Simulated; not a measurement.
# C₇H₁₄: one molecule under many settings

How do the results and run time of C₇H₁₄ respond when the settings are drawn wide?

Program: an electronic-structure code, Gaussian basis. Level of theory: the settings change from run to run. These are calculated values, not measurements.

## Step 1: The relaxed structure

An earlier PBE0-D4 in a triple-zeta def2 set relaxation fixed the geometry.

SMILES `C=CCCC(C)C`, 21 atoms, charge 0, spin multiplicity 1.

Atoms are counted from 1 here; the program's logs count them from 0.

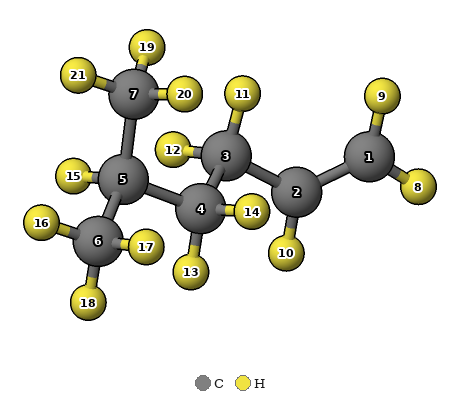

The geometry (carbon grey, hydrogen yellow); atoms are numbered from 1 in the order of the file.

## Step 2: CAM-B3LYP/def2-mTZVP

This run has D3(BJ) dispersion.

File in.yaml:

```yaml
crystal:
  periodic: [false, false, false]
  atoms:
    - {symbol: C, position_ang: [1.601264, -2.662559, -1.644574]}
    - {symbol: C, position_ang: [0.997655, -1.493296, -1.803835]}
    - {symbol: C, position_ang: [0.975577, -0.392683, -0.797357]}
    - {symbol: C, position_ang: [-0.441081, -0.048030, -0.346634]}
    - {symbol: C, position_ang: [-0.541662, 1.167702, 0.570149]}
    - {symbol: C, position_ang: [-2.000577, 1.512377, 0.831485]}
    - {symbol: C, position_ang: [0.201346, 0.963068, 1.883007]}
    - {symbol: H, position_ang: [1.571686, -3.427957, -2.411447]}
    - {symbol: H, position_ang: [2.150931, -2.895272, -0.737276]}
    - {symbol: H, position_ang: [0.453588, -1.303808, -2.728595]}
    - {symbol: H, position_ang: [1.594410, -0.674691, 0.058904]}
    - {symbol: H, position_ang: [1.430536, 0.506348, -1.234658]}
    - {symbol: H, position_ang: [-1.059485, 0.129571, -1.234655]}
    - {symbol: H, position_ang: [-0.879209, -0.918237, 0.157948]}
    - {symbol: H, position_ang: [-0.080316, 2.016712, 0.047046]}
    - {symbol: H, position_ang: [-2.092999, 2.404470, 1.456227]}
    - {symbol: H, position_ang: [-2.504436, 0.690729, 1.350690]}
    - {symbol: H, position_ang: [-2.540532, 1.696546, -0.100962]}
    - {symbol: H, position_ang: [1.269208, 0.794104, 1.730910]}
    - {symbol: H, position_ang: [-0.201242, 0.098786, 2.421683]}
    - {symbol: H, position_ang: [0.095329, 1.836111, 2.531925]}
basis:
  gaussian: {orbitals: def2-mTZVP}
hamiltonian: {xc: {name: CAM-B3LYP}, dispersion: d3bj}
output: {forces: true}
```

Run with:

```
dft run in.yaml --threads 2 --pin off --events-out ev --progress --plain --max-ram 32768MiB --backend cpu
```

Log, cut to the lines that bear on the results:

```text
Functional definition: CAM-B3LYP
  name "CAM-B3LYP"
  cite "Yanai, Tew & Handy, Chem. Phys. Lett. 393, 51 (2004) doi:10.1016/j.cplett.2004.06.011"
  cite "Iikura, Tsuneda, Yanai & Hirao, J. Chem. Phys. 115, 3540 (2001) doi:10.1063/1.1383587"
  cite "Becke, Phys. Rev. A 38, 3098 (1988) doi:10.1103/PhysRevA.38.3098"
  cite "Lee, Yang & Parr, Phys. Rev. B 37, 785 (1988) doi:10.1103/PhysRevB.37.785"
  cite "Vosko, Wilk & Nusair, Can. J. Phys. 58, 1200 (1980) doi:10.1139/p80-159"
[...]
  # Exact exchange under (alpha + beta erf(omega r))/r, Becke's under what is left of 1/r.
[...]
1739 factors; integrals over basis functions are off by at most 1.0e-3 eV
519 factors; integrals over basis functions are off by at most 9.8e-6 eV
[...]
mean field -7484.78439463 eV, -275.0607531336 hartree, gradient 3.0e-5 eV, S^2 0.000000; 0 other end points of the search recorded, 0 dependent functions left out
[...]
reference -7484.78457710 eV, -275.0607598391 hartree; 28, 28 occupied and 147, 147 virtual orbitals, 1739 factors
Total energy: -7485.13820915 eV, -275.0737555774 hartree
Atom 0 at     1.601264    -2.662559    -1.644574 Å, force    -0.076697     0.153852    -0.026610 eV/Å
Atom 1 at     0.997655    -1.493296    -1.803835 Å, force     0.064307    -0.254757    -0.079154 eV/Å
Atom 2 at     0.975577    -0.392683    -0.797357 Å, force     0.094865     0.107519     0.048269 eV/Å
[...]
Atom 5 at    -2.000577     1.512377     0.831485 Å, force    -0.099151     0.021192     0.021803 eV/Å
Atom 6 at     0.201346     0.963068     1.883007 Å, force     0.051213    -0.011467     0.088576 eV/Å
Atom 7 at     1.571686    -3.427957    -2.411447 Å, force     0.013273     0.032377     0.055751 eV/Å
Atom 8 at     2.150931    -2.895272    -0.737276 Å, force    -0.029155    -0.006467    -0.064807 eV/Å
Atom 9 at     0.453588    -1.303808    -2.728595 Å, force     0.037117    -0.006936     0.055826 eV/Å
Atom 10 at     1.594410    -0.674691     0.058904 Å, force    -0.046791     0.026729    -0.070336 eV/Å
Atom 11 at     1.430536     0.506348    -1.234658 Å, force    -0.018725    -0.073290     0.043471 eV/Å
Atom 12 at    -1.059485     0.129571    -1.234655 Å, force     0.043998    -0.016198     0.062735 eV/Å
Atom 13 at    -0.879209    -0.918237     0.157948 Å, force     0.027949     0.061037    -0.041685 eV/Å
Atom 14 at    -0.080316     2.016712     0.047046 Å, force    -0.038038    -0.053100     0.040794 eV/Å
Atom 15 at    -2.092999     2.404470     1.456227 Å, force    -0.006298    -0.055698    -0.045003 eV/Å
Atom 16 at    -2.504436     0.690729     1.350690 Å, force     0.022927     0.061215    -0.033566 eV/Å
Atom 17 at    -2.540532     1.696546    -0.100962 Å, force     0.026076    -0.004372     0.068028 eV/Å
Atom 18 at     1.269208     0.794104     1.730910 Å, force    -0.076447     0.019733     0.029585 eV/Å
Atom 19 at    -0.201242     0.098786     2.421683 Å, force     0.037983     0.056552    -0.026754 eV/Å
Atom 20 at     0.095329     1.836111     2.531925 Å, force     0.015717    -0.061917    -0.033802 eV/Å
Dipole moment:    -0.029029     0.086937     0.014591 e Å
```

Wall time 6.5 s (2 threads of AMD EPYC 7R13, shared host).

Largest force 0.274 eV/Å, dipole 0.45 D.

## Step 3: B3LYP/def2-SVPD

Changes to in.yaml since step 2:

```diff
@@ -25,4 +25,4 @@
 basis:
-  gaussian: {orbitals: def2-mTZVP}
-hamiltonian: {xc: {name: CAM-B3LYP}, dispersion: d3bj}
+  gaussian: {orbitals: def2-SVPD}
+hamiltonian: {xc: {name: B3LYP}}
 output: {forces: true}
```

Same command.

Log, cut to the lines that bear on the results:

```text
Functional definition: B3LYP
  name "B3LYP"
  cite "Stephens, Devlin, Chabalowski & Frisch, J. Phys. Chem. 98, 11623 (1994) doi:10.1021/j100096a001"
  cite "Becke, Phys. Rev. A 38, 3098 (1988) doi:10.1103/PhysRevA.38.3098"
  cite "Lee, Yang & Parr, Phys. Rev. B 37, 785 (1988) doi:10.1103/PhysRevB.37.785"
  cite "Vosko, Wilk & Nusair, Can. J. Phys. 58, 1200 (1980) doi:10.1139/p80-159"
[...]
2079 factors; their error is unknown
[...]
mean field -7482.61401833 eV, -274.9809932758 hartree, gradient 4.5e-5 eV, S^2 0.000000; 0 other end points of the search recorded, 0 dependent functions left out
[...]
reference -7482.61436888 eV, -274.9810061580 hartree; 28, 28 occupied and 224, 224 virtual orbitals, 2079 factors
Total energy: -7482.61436888 eV, -274.9810061580 hartree
Atom 0 at     1.601264    -2.662559    -1.644574 Å, force     0.193669    -0.385452     0.001540 eV/Å
[...]
Atom 11 at     1.430536     0.506348    -1.234658 Å, force     0.095405     0.189059    -0.081779 eV/Å
Atom 12 at    -1.059485     0.129571    -1.234655 Å, force    -0.115915     0.023871    -0.166562 eV/Å
Atom 13 at    -0.879209    -0.918237     0.157948 Å, force    -0.091382    -0.168808     0.086490 eV/Å
Atom 14 at    -0.080316     2.016712     0.047046 Å, force     0.085127     0.160175    -0.105833 eV/Å
Atom 15 at    -2.092999     2.404470     1.456227 Å, force    -0.032804     0.185028     0.124299 eV/Å
Atom 16 at    -2.504436     0.690729     1.350690 Å, force    -0.115080    -0.162915     0.108108 eV/Å
Atom 17 at    -2.540532     1.696546    -0.100962 Å, force    -0.124485     0.047453    -0.188362 eV/Å
Atom 18 at     1.269208     0.794104     1.730910 Å, force     0.220642    -0.026662    -0.006917 eV/Å
Atom 19 at    -0.201242     0.098786     2.421683 Å, force    -0.072580    -0.177235     0.118339 eV/Å
Atom 20 at     0.095329     1.836111     2.531925 Å, force    -0.007080     0.174706     0.139546 eV/Å
Dipole moment:    -0.027644     0.094067     0.019887 e Å
```

Run time: 10 s. Hardware: 2 threads of AMD EPYC 7R13, shared host.

Largest force 0.431 eV/Å, dipole 0.48 D.

## Step 4: B97/pcseg-2

Changes to in.yaml since step 3:

```diff
@@ -25,4 +25,4 @@
 basis:
-  gaussian: {orbitals: def2-SVPD}
-hamiltonian: {xc: {name: B3LYP}}
+  gaussian: {orbitals: pcseg-2}
+hamiltonian: {xc: {name: B97}}
 output: {forces: true}
```

Run with:

```
dft run in.yaml --threads 2 --pin off --events-out ev --progress --plain --max-ram 32768MiB --backend cuda --devices 0, --max-vram 18GiB
```

Log, cut to the lines that bear on the results:

```text
Functional definition: B97
  name "B97"
  cite "Becke, J. Chem. Phys. 107, 8554 (1997) doi:10.1063/1.475007"
[...]
      + integral(e_c_pw_opposite_spin*poly(b97_u_opposite, cos0, cos1, cos2))
1848 factors; their error is unknown
[...]
mean field -7487.57033492 eV, -275.1631345507 hartree, gradient 2.9e-5 eV, S^2 0.000000; 0 other end points of the search recorded, 0 dependent functions left out
[...]
reference -7487.57037814 eV, -275.1631361392 hartree; 28, 28 occupied and 378, 378 virtual orbitals, 1848 factors
Total energy: -7487.57037814 eV, -275.1631361392 hartree
Atom 0 at     1.601264    -2.662559    -1.644574 Å, force     0.145535    -0.292541     0.013820 eV/Å
Atom 1 at     0.997655    -1.493296    -1.803835 Å, force    -0.101635     0.041558    -0.240121 eV/Å
Atom 2 at     0.975577    -0.392683    -0.797357 Å, force     0.257468     0.103938     0.056100 eV/Å
[...]
Atom 11 at     1.430536     0.506348    -1.234658 Å, force     0.018197     0.015474    -0.009487 eV/Å
Atom 12 at    -1.059485     0.129571    -1.234655 Å, force    -0.011316    -0.003988    -0.015908 eV/Å
Atom 13 at    -0.879209    -0.918237     0.157948 Å, force    -0.012017    -0.017330     0.000050 eV/Å
Atom 14 at    -0.080316     2.016712     0.047046 Å, force     0.002801     0.021221    -0.004989 eV/Å
Atom 15 at    -2.092999     2.404470     1.456227 Å, force    -0.018319     0.019374     0.008853 eV/Å
Atom 16 at    -2.504436     0.690729     1.350690 Å, force    -0.027029    -0.002546     0.009822 eV/Å
Atom 17 at    -2.540532     1.696546    -0.100962 Å, force    -0.024371     0.011028    -0.008605 eV/Å
Atom 18 at     1.269208     0.794104     1.730910 Å, force     0.014704     0.006520     0.024679 eV/Å
Atom 19 at    -0.201242     0.098786     2.421683 Å, force     0.005518    -0.011012     0.026488 eV/Å
Atom 20 at     0.095329     1.836111     2.531925 Å, force     0.008737     0.011795     0.024007 eV/Å
Dipole moment:    -0.030689     0.097701     0.021733 e Å
```

Wall time 5.5 s (1 × H100 (card shared with other runs) with 2 threads of AMD EPYC 7R13, shared host).

Largest force 0.327 eV/Å, dipole 0.50 D.

## Step 5: wB97M-V/pcseg-2

Set apart from the defaults: charge +1, multiplicity 2, atoms shaken by 0.15 Å, density fitting with def2-universal-jkfit, a point charge of -1.00 e beside it, the search for lower states set to light.

File in.yaml:

```yaml
crystal:
  periodic: [false, false, false]
  atoms:
    - {symbol: C, position_ang: [1.559417, -2.732859, -1.656311]}
    - {symbol: C, position_ang: [0.821225, -1.471731, -1.754646]}
    - {symbol: C, position_ang: [1.159738, -0.660063, -0.460749]}
    - {symbol: C, position_ang: [-0.341585, 0.000397, -0.365338]}
    - {symbol: C, position_ang: [-0.741813, 1.473773, 0.495685]}
    - {symbol: C, position_ang: [-2.074063, 1.811735, 1.048046]}
    - {symbol: C, position_ang: [-0.026185, 1.124751, 1.862063]}
    - {symbol: H, position_ang: [1.745963, -3.583465, -2.548941]}
    - {symbol: H, position_ang: [2.097323, -2.866419, -0.981329]}
    - {symbol: H, position_ang: [0.380029, -1.347123, -2.890828]}
    - {symbol: H, position_ang: [1.505039, -0.590295, 0.043094]}
    - {symbol: H, position_ang: [1.464035, 0.606439, -1.076803]}
    - {symbol: H, position_ang: [-1.005407, 0.233639, -1.308852]}
    - {symbol: H, position_ang: [-0.867669, -0.734267, -0.139375]}
    - {symbol: H, position_ang: [-0.025849, 2.104727, 0.093513]}
    - {symbol: H, position_ang: [-2.198551, 2.535830, 1.414276]}
    - {symbol: H, position_ang: [-2.509136, 0.735182, 1.263608]}
    - {symbol: H, position_ang: [-2.289598, 1.623863, -0.235633]}
    - {symbol: H, position_ang: [1.151955, 0.714694, 1.657744]}
    - {symbol: H, position_ang: [-0.218473, -0.013843, 2.431878]}
    - {symbol: H, position_ang: [-0.247559, 1.671579, 2.828278]}
basis:
  gaussian: {orbitals: pcseg-2, fitting: {mean_field: def2-universal-jkfit}, point_charges: [{charge: -1.00, position_ang: [6.682, 0.775, 0.574]}]}
total_charge: 1
magnetization: {spin_polarized: true, initial_magnetization: 1}
hamiltonian: {xc: {name: wB97M-V}}
scf: {lower_state_search: light}
output: {forces: true}
```

The command is unchanged.

Log:

```text
Functional definition: wB97M-V
  name "wB97M-V"
  cite "Mardirossian & Head-Gordon, J. Chem. Phys. 144, 214110 (2016) doi:10.1063/1.4952647"
  cite "Becke, J. Chem. Phys. 107, 8554 (1997) doi:10.1063/1.475007"
  cite "Vydrov & Van Voorhis, J. Chem. Phys. 133, 244103 (2010) doi:10.1063/1.3521275"
  # Of w^i u^j: cxij and so on, Table III.
  parameter omega = 0.3/bohr
  parameter cx = 0.15
  parameter cx01 = 1.007
  parameter cx10 = 0.259
  parameter css00 = 0.443
  parameter css04 = -1.437
  parameter css10 = -4.535
  parameter css20 = -3.390
  parameter css43 = 4.278
  parameter cos00 = 1.000
  parameter cos10 = 1.358
  parameter cos20 = 2.924
  parameter cos21 = -8.812
  parameter cos60 = -1.390
  parameter cos61 = 9.142
  parameter b = 6.0
  parameter c = 0.01
  gx(w, u) = 1 - cx + cx01*u + cx10*w
  gss(w, u) = css00 + css04*u^4 + css10*w + css20*w^2 + css43*w^4*u^3
  gos(w, u) = cos00 + cos10*w + (cos20 + cos21*u)*w^2 + (cos60 + cos61*u)*w^6
  exchange = spin_sum(e_x_unif_sr(omega)*gx(b97_w, b97_u_x)) + cx*exact_x_sr(omega) + exact_x_lr(omega)
  correlation = spin_sum(e_c_pw_mod_same_spin*gss(b97_w, b97_u_same))
      + integral(e_c_pw_mod_opposite_spin*gos(b97_w_opposite, b97_u_opposite)) + vv10(b, c)
777 factors; integrals over basis functions are off by at most 1.2e0 eV
777 factors; integrals over basis functions are off by at most 1.0e-6 eV
mean field evaluation 1: about -7437.3265 eV, gradient 5.8e1 eV
mean field evaluation 2: about -7439.5122 eV, gradient 5.3e1 eV
mean field evaluation 4: about -7453.6811 eV, gradient 3.2e0 eV
mean field evaluation 8: about -7453.7615 eV, gradient 2.7e-1 eV
mean field evaluation 16: about -7453.7706 eV, gradient 1.5e-2 eV
mean field evaluation 32: about -7453.4006 eV, gradient 4.5e0 eV
mean field -7453.77065304 eV, -273.9210191519 hartree, gradient 1.9e-5 eV, S^2 0.767086; 2 other end points of the search recorded, 0 dependent functions left out
the calculation of the forces begins
reference -7453.77073100 eV, -273.9210220171 hartree; 28, 27 occupied and 378, 379 virtual orbitals, 777 factors
Total energy: -7453.77073100 eV, -273.9210220171 hartree
Atom 0 at     1.559417    -2.732859    -1.656311 Å, force    -8.490942     1.486718   -13.778187 eV/Å
Atom 1 at     0.821225    -1.471731    -1.754646 Å, force     4.281304    -2.997299     1.063799 eV/Å
Atom 2 at     1.159738    -0.660063    -0.460749 Å, force   -49.858232    -1.284231   -73.291858 eV/Å
Atom 3 at    -0.341585     0.000397    -0.365338 Å, force     0.624294     8.104701    -2.227702 eV/Å
Atom 4 at    -0.741813     1.473773     0.495685 Å, force     4.960353    -4.899867     5.697505 eV/Å
Atom 5 at    -2.074063     1.811735     1.048046 Å, force     1.230429   -22.834260   -16.774430 eV/Å
Atom 6 at    -0.026185     1.124751     1.862063 Å, force     3.778108    -5.304659     1.970910 eV/Å
Atom 7 at     1.745963    -3.583465    -2.548941 Å, force    -1.082409     2.673109     2.365310 eV/Å
Atom 8 at     2.097323    -2.866419    -0.981329 Å, force     8.209823    -2.133153    11.133307 eV/Å
Atom 9 at     0.380029    -1.347123    -2.890828 Å, force     0.649063     0.865391     3.682035 eV/Å
Atom 10 at     1.505039    -0.590295     0.043094 Å, force    46.177305     6.070174    66.239093 eV/Å
Atom 11 at     1.464035     0.606439    -1.076803 Å, force    -0.302067    -3.277537     1.298305 eV/Å
Atom 12 at    -1.005407     0.233639    -1.308852 Å, force     2.209688    -0.324065     0.496049 eV/Å
Atom 13 at    -0.867669    -0.734267    -0.139375 Å, force    -4.763212    -6.484814     3.379764 eV/Å
Atom 14 at    -0.025849     2.104727     0.093513 Å, force     0.291224     2.165100    -1.273354 eV/Å
Atom 15 at    -2.198551     2.535830     1.414276 Å, force    -3.591164    18.097666     9.092107 eV/Å
Atom 16 at    -2.509136     0.735182     1.263608 Å, force     0.513559     2.873854     0.921885 eV/Å
Atom 17 at    -2.289598     1.623863    -0.235633 Å, force    -2.127494     1.962282     2.883970 eV/Å
Atom 18 at     1.151955     0.714694     1.657744 Å, force    -2.580635     2.337559     1.054720 eV/Å
Atom 19 at    -0.218473    -0.013843     2.431878 Å, force    -0.647475     2.605535    -2.180432 eV/Å
Atom 20 at    -0.247559     1.671579     2.828278 Å, force     0.817552     0.394621    -1.669469 eV/Å
Dipole moment:     0.877876    -0.969291    -0.967060 e Å
```

It took 13 s on 1 × H100 (card shared with other runs) with 2 threads of AMD EPYC 7R13, shared host; peak host memory 1.1 GiB.

Largest force 88.652 eV/Å, ⟨S²⟩ 0.767.

## Step 6: PBE0/aug-cc-pVTZ

Set apart from the defaults: charge -1, multiplicity 2, atoms shaken by 0.08 Å, a grid of angular degree 23.

File in.yaml:

```yaml
crystal:
  periodic: [false, false, false]
  atoms:
    - {symbol: C, position_ang: [1.567379, -2.646381, -1.707100]}
    - {symbol: C, position_ang: [1.055359, -1.596215, -1.754458]}
    - {symbol: C, position_ang: [0.972926, -0.292813, -0.828127]}
    - {symbol: C, position_ang: [-0.379516, 0.069903, -0.304565]}
    - {symbol: C, position_ang: [-0.462878, 1.139560, 0.717235]}
    - {symbol: C, position_ang: [-2.047833, 1.477817, 0.798293]}
    - {symbol: C, position_ang: [0.153056, 1.021841, 1.809586]}
    - {symbol: H, position_ang: [1.435467, -3.405416, -2.406640]}
    - {symbol: H, position_ang: [2.105935, -2.778800, -0.833342]}
    - {symbol: H, position_ang: [0.474552, -1.284435, -2.745028]}
    - {symbol: H, position_ang: [1.586926, -0.621799, 0.126765]}
    - {symbol: H, position_ang: [1.396433, 0.454905, -1.186200]}
    - {symbol: H, position_ang: [-0.965440, 0.137248, -1.340011]}
    - {symbol: H, position_ang: [-0.876814, -0.972155, 0.163994]}
    - {symbol: H, position_ang: [-0.154090, 2.085575, 0.039894]}
    - {symbol: H, position_ang: [-2.200703, 2.213414, 1.415796]}
    - {symbol: H, position_ang: [-2.510113, 0.648938, 1.266589]}
    - {symbol: H, position_ang: [-2.523638, 1.726682, -0.181520]}
    - {symbol: H, position_ang: [1.261898, 0.847465, 1.713042]}
    - {symbol: H, position_ang: [-0.032457, 0.150089, 2.449687]}
    - {symbol: H, position_ang: [0.013815, 1.847816, 2.498725]}
basis:
  gaussian: {orbitals: aug-cc-pVTZ, final_grid: {core_spheres: 8, valence_spheres: 7, degree: 23}}
total_charge: -1
magnetization: {spin_polarized: true, initial_magnetization: 1}
hamiltonian: {xc: {name: PBE0}}
```

Same command.

Log, cut to the lines that bear on the results:

```text
Functional definition: PBE0
  name "PBE0"
  cite "Adamo & Barone, J. Chem. Phys. 110, 6158 (1999) doi:10.1063/1.478522"
  cite "Perdew, Burke & Ernzerhof, Phys. Rev. Lett. 77, 3865 (1996) doi:10.1103/PhysRevLett.77.3865"
  parent pbe
[...]
2275 factors; their error is unknown
[...]
a density is far from that of the atoms, so the factors are made again for it
3646 factors; integrals over basis functions are off by at most 1.1e-3 eV
mean field -7474.93989140 eV, -274.6989743127 hartree, gradient 7.8e-6 eV, S^2 0.750049; 0 other end points of the search recorded, 0 dependent functions left out
reference -7474.93993099 eV, -274.6989757675 hartree; 29, 28 occupied and 615, 616 virtual orbitals, 3646 factors
Total energy: -7474.93993099 eV, -274.6989757675 hartree
```

Run time: 23 s. Hardware: 1 × H100 (card shared with other runs) with 2 threads of AMD EPYC 7R13, shared host; peak host memory 1.5 GiB.

⟨S²⟩ 0.750.

(Part 1 of 2 ends here.)
